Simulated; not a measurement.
# 1T-PtSe₂ monolayer compressed by 3 %: simulated valence spectra at two photon energies

1T-PtSe₂ monolayer compressed by 3 %; a = 3.612 Å in the plane. Calculated with the PBEsol functional (a plane-wave cutoff of 420 eV and 12 × 12 × 1 k-points). Each shell's density of states is weighted with its atomic cross section and its angular factor (linearly polarised light, analyser at 30°) and broadened (Gaussian of 0.6 eV, Lorentzian of 0.2 eV). Atoms further below the surface count less.

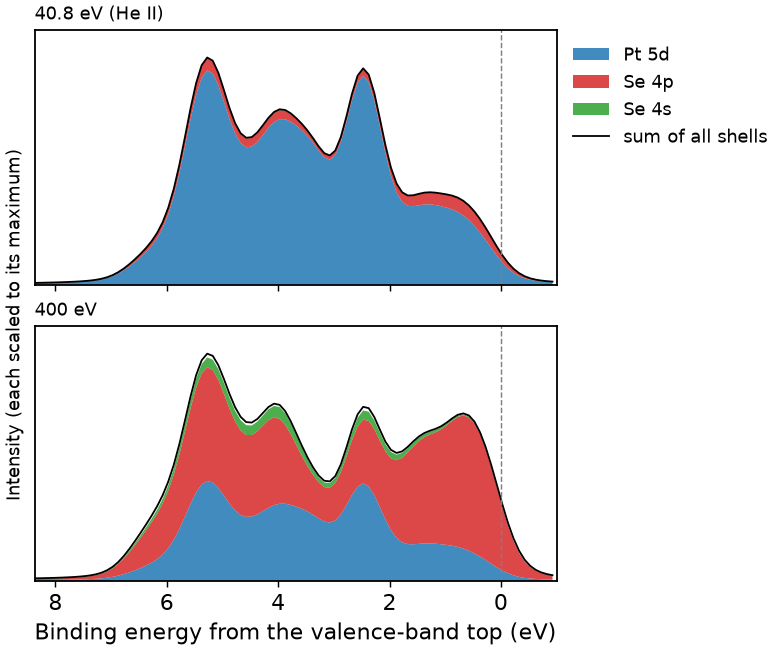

At 40.8 eV the plotted intensity is nearly all Pt 5d (93 %). At 400 eV the plotted intensity is a mix of Se 4p (56 %) and Pt 5d (38 %). The share of Se 4p grows the most on going to the higher photon energy. Between 40.8 and 400 eV the cross section per electron falls by a factor of 330 for Pt 5d and of 19 for Se 4p. Another strong line lies outside the plot: Se 4s at 12.7 eV (with 400 eV photons).

Measured spectra hold satellites and a background too, and their peaks are shifted by self-energy effects. The run has no spin–orbit coupling, which matters for Pt.

The run (SCF, states at listed k-points and DOS, PBEsol, PtSe2, 3 atoms, k-mesh 12×12×1, cutoff 420 eV) took 5 s on 4 threads of Arm Neoverse V1, shared host.
